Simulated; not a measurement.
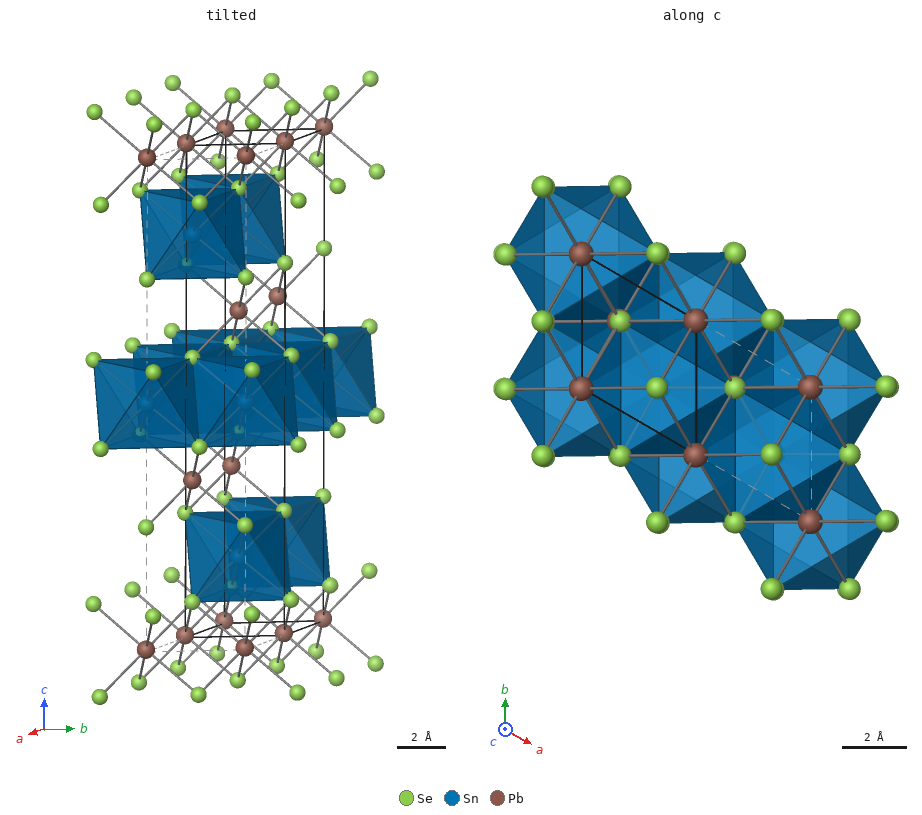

The crystal in a polyhedral representation, seen slightly off an axis and along the c axis. The solid box is one drawn cell (a repeat of the simulation cell), and 2×1×1 cells are shown. Some neighbours outside the box are added.

Caption:

The formula is SnPbSe2. Symmetry: P1 (translations only). It is a distorted form of a rhombohedral (trigonal R) structure, space group R-3m (No. 166) within 0.25 Å: α-NaFeO₂ type. The cell has 12 atoms, namely 3 Sn, 3 Pb, 6 Se. The polyhedra are SnSe6 octahedra; they share edges. Se bonds to three Sn and three Pb in an octahedral arrangement (about 3.0 Å to Sn, 2.9 to 3.0 Å to Pb). Sn is surrounded by six Se in an octahedral arrangement at about 2.9 Å. Pb is linked to six Se in an octahedral arrangement at about 2.9 to 3.0 Å. The bonds build a three-dimensional framework.

The structure was taken from a structure listed in the Materials Project. The cell was then strained or its atoms displaced on purpose. It was set up as input for a calculation with the program.

Time and hardware: the PBE single point behind this (4 atoms in its input) was stopped at its time limit after 4.2 min of wall time on one thread (processor not recorded). Command: `dft run input.yaml --threads 1 --pin off --max-ram 1331MiB --backend cpu --events-out ev --progress --plain --runs-dir out`. The program was a development build.
